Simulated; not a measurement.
# Geometry relaxation of InBrCl2

- system: InBrCl2
- method: RKS PBE0-D4/def2-TZVP

Figures and captions count atoms from 1; the log counts them from 0 in places.

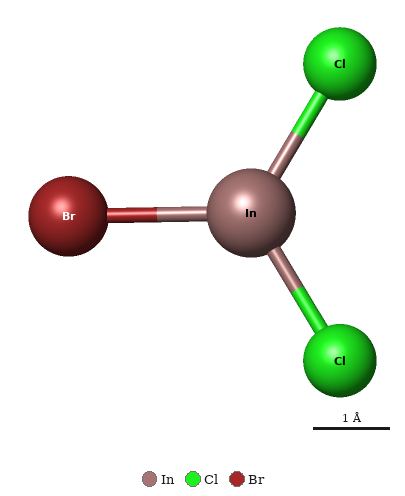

*The input geometry (ball-and-stick view, seen on its broad side). Sticks mark near contacts.*

**Input file**
```yaml
crystal:
  periodic: [false, false, false]
  atoms:
    - {symbol: In, position_ang: [-0.625166, -0.552624, 0.232715]}
    - {symbol: Cl, position_ang: [-0.178885, -1.946722, -1.540504]}
    - {symbol: Cl, position_ang: [-2.257141, 1.048844, -0.010066]}
    - {symbol: Br, position_ang: [0.472668, -0.888160, 2.380271]}
basis:
  gaussian: {orbitals: def2-TZVP}
hamiltonian: {xc: pbe0, dispersion: d4}
relax: {f_tol: 0.005, max_steps: 200}
```

Machine: 8 threads of Arm Neoverse V1, 23 GiB of memory available, shared host.

Launch command:
```bash
dft run in.yaml --threads 8 --pin off --events-out ev --progress --plain --max-ram 19148MiB
```

**What the program printed**
```
Functional definition: PBE0
  name "PBE0"
  cite "Adamo & Barone, J. Chem. Phys. 110, 6158 (1999) doi:10.1063/1.478522"
  cite "Perdew, Burke & Ernzerhof, Phys. Rev. Lett. 77, 3865 (1996) doi:10.1103/PhysRevLett.77.3865"
  parent pbe
  parameter a = 0.25
  parameter kappa = 0.804
  parameter beta = 0.06672455060314922
  exchange = (1 - a)*pbe_x(kappa = kappa, mu = beta*pi^2/3) + a*exact_x
  correlation = pbe_c(beta = beta)
1430 factors; their error is unknown
mean field evaluation 1: about -100252.3536 eV, gradient 2.5e1 eV
mean field evaluation 2: about -100251.3996 eV, gradient 3.3e1 eV
mean field evaluation 4: about -100253.8477 eV, gradient 8.9e-1 eV
mean field evaluation 8: about -100254.4008 eV, gradient 4.5e-1 eV
mean field evaluation 16: about -100254.4010 eV, gradient 1.2e-5 eV
mean field -100254.40095775 eV, -3684.2812803238 hartree, gradient 1.2e-5 eV, S^2 0.000000; 0 other end points of the search recorded, 0 dependent functions left out
the calculation of the forces begins
reference -100254.40099322 eV, -3684.2812816272 hartree; 45, 45 occupied and 127, 127 virtual orbitals, 1430 factors
relax step   1: F+E_penalty+E_count = -100254.52773863 eV  Δ(F+E_penalty+E_count) = +0.000e0 eV  max|allowed force component| = 8.123e-2 eV/Å  Δτ_max = 0.0000 Å  (28 SCF iters, accepted)
these checks for a lower state are left out or cut short: starts, cluster_reference, orbital_swaps, neighbouring_geometries, increment
1430 factors; their error is unknown
mean field -100254.40404932 eV, -3684.2813939366 hartree, gradient 1.3e-5 eV, S^2 0.000000; 0 other end points of the search recorded, 0 dependent functions left out
the calculation of the forces begins
reference -100254.40408480 eV, -3684.2813952405 hartree; 45, 45 occupied and 127, 127 virtual orbitals, 1430 factors
relax step   2: F+E_penalty+E_count = -100254.53110909 eV  Δ(F+E_penalty+E_count) = -3.370e-3 eV  max|allowed force component| = 4.772e-2 eV/Å  Δτ_max = 0.0286 Å  (31 SCF iters, accepted)
these checks for a lower state are left out or cut short: starts, cluster_reference, orbital_swaps, neighbouring_geometries, increment
1430 factors; their error is unknown
mean field evaluation 32: about -100254.4047 eV, gradient 1.2e-5 eV
mean field -100254.40471982 eV, -3684.2814185771 hartree, gradient 1.2e-5 eV, S^2 0.000000; 0 other end points of the search recorded, 0 dependent functions left out
the calculation of the forces begins
reference -100254.40475530 eV, -3684.2814198809 hartree; 45, 45 occupied and 127, 127 virtual orbitals, 1430 factors
relax step   3: F+E_penalty+E_count = -100254.53167414 eV  Δ(F+E_penalty+E_count) = -5.651e-4 eV  max|allowed force component| = 7.820e-3 eV/Å  Δτ_max = 0.0176 Å  (31 SCF iters, accepted)
these checks for a lower state are left out or cut short: starts, cluster_reference, orbital_swaps, neighbouring_geometries, increment
1430 factors; their error is unknown
mean field -100254.40470030 eV, -3684.2814178597 hartree, gradient 1.2e-5 eV, S^2 0.000000; 0 other end points of the search recorded, 0 dependent functions left out
the calculation of the forces begins
reference -100254.40473577 eV, -3684.2814191635 hartree; 45, 45 occupied and 127, 127 virtual orbitals, 1430 factors
relax step   4: F+E_penalty+E_count = -100254.53168024 eV  Δ(F+E_penalty+E_count) = -6.097e-6 eV  max|allowed force component| = 8.783e-4 eV/Å  Δτ_max = 0.0013 Å  (33 SCF iters, accepted)
1430 factors; their error is unknown
mean field evaluation 64: about -100254.4047 eV, gradient 8.3e-5 eV
```

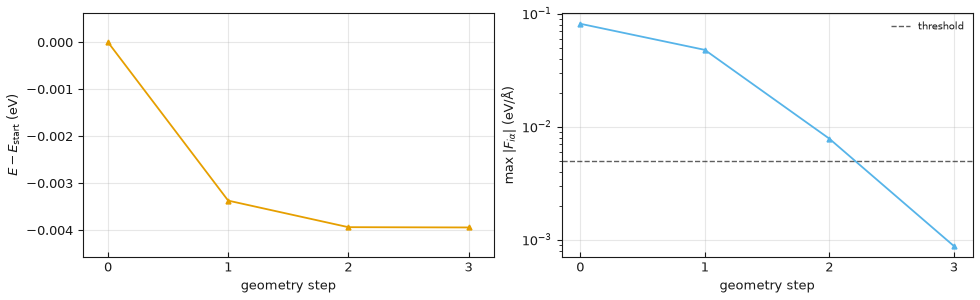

*Progress of the relaxation, step by step (the first geometry is step 0 here and step 1 in the log).*

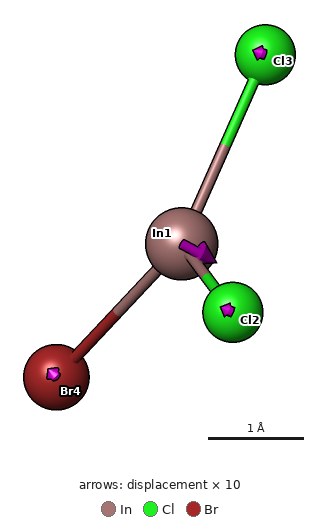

*The starting structure with the displacements as pink arrows, magnified 10 times (ball-and-stick view, seen at a tilt). The two geometries are laid on each other by the best rigid fit.*

After 3 geometry steps the energy has fallen by 0.004 eV. The largest force component goes from 0.081 to 0.00088 eV/Å. The atom that moves furthest after the best rigid fit is In1 (0.046 Å). Largest moves by element: In 0.046 Å, Cl 0.016 Å, Br 0.016 Å. Among the contacts that change: In1–Br4 2.435 → 2.430 Å. (Atoms are counted from 1 in the order of the input.)

```
mean field -100254.40470030 eV, -3684.2814178597 hartree, gradient 1.2e-5 eV, S^2 0.000000; 1 other end points of the search recorded, 0 dependent functions left out
the calculation of the forces begins
reference -100254.40473577 eV, -3684.2814191635 hartree; 45, 45 occupied and 127, 127 virtual orbitals, 1430 factors
Total energy: -100254.53171572 eV, -3684.2860855903 hartree
Atom 0 at    -0.657945    -0.581892     0.245489 Å, force    -0.000370     0.000192    -0.000878 eV/Å
Atom 1 at    -0.167087    -1.936673    -1.542293 Å, force    -0.000239     0.000335     0.000289 eV/Å
Atom 2 at    -2.244586     1.057803    -0.012412 Å, force     0.000277    -0.000409    -0.000091 eV/Å
Atom 3 at     0.481094    -0.877901     2.371631 Å, force     0.000332    -0.000117     0.000680 eV/Å
Dipole moment:     0.045151    -0.011775     0.084360 e Å
```

**Trajectory as extended XYZ (Å, eV, eV/Å), 4 frames, from step=1 to step=4**
```
4
Properties=species:S:1:pos:R:3:forces:R:3 step=1 energy=-100254.52774
In   -0.6252   -0.5526    0.2327   -0.0812  -0.0802   0.0467
Cl   -0.1789   -1.9467   -1.5405    0.0210   0.0529   0.0260
Cl   -2.2571    1.0488   -0.0101    0.0621  -0.0063  -0.0043
Br    0.4727   -0.8882    2.3803   -0.0019   0.0336  -0.0683
4
Properties=species:S:1:pos:R:3:forces:R:3 step=2 energy=-100254.53111
In   -0.6453   -0.5710    0.2413   -0.0477  -0.0243  -0.0173
Cl   -0.1712   -1.9400   -1.5399    0.0112   0.0078  -0.0075
Cl   -2.2481    1.0536   -0.0105    0.0081   0.0121  -0.0053
Br    0.4761   -0.8813    2.3714    0.0284   0.0044   0.0301
4
Properties=species:S:1:pos:R:3:forces:R:3 step=3 energy=-100254.53167
In   -0.6580   -0.5823    0.2462    0.0026   0.0004   0.0027
Cl   -0.1678   -1.9359   -1.5429    0.0000   0.0008   0.0032
Cl   -2.2445    1.0575   -0.0136    0.0019  -0.0020   0.0018
Br    0.4818   -0.8780    2.3727   -0.0045   0.0008  -0.0078
4
Properties=species:S:1:pos:R:3:forces:R:3 step=4 energy=-100254.53168
In   -0.6579   -0.5819    0.2455   -0.0004   0.0002  -0.0009
Cl   -0.1671   -1.9367   -1.5423   -0.0002   0.0003   0.0003
Cl   -2.2446    1.0578   -0.0124    0.0003  -0.0004  -0.0001
Br    0.4811   -0.8779    2.3716    0.0003  -0.0001   0.0007
```

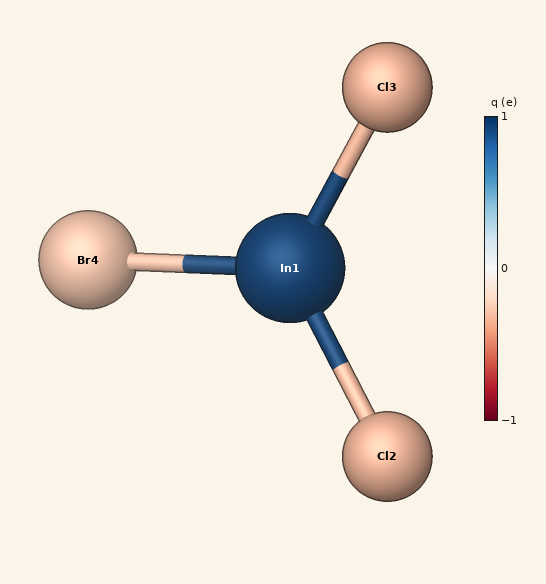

*Mulliken charges, as the colour of each atom (ball-and-stick view, seen at a tilt; atoms are numbered from 1 in the order of the input; Mulliken charges depend strongly on the basis).*

By element: In +0.95, Cl −0.33 and Br −0.29 e.

**Key numbers**

| quantity | value |
| --- | --- |
| outcome | converged |
| total energy | −100254.5317 eV |
| mean-field energy | −100254.4047 eV |
| dispersion energy | −0.1270 eV |
| SCF solution under orbital rotations | stable |
| largest force (length of the vector) at the end | 0.001 eV/Å |
| dipole moment | 0.46 D |
| wall time | 10 s (CPU time 71 s) |
| peak memory | 0.57 GiB |
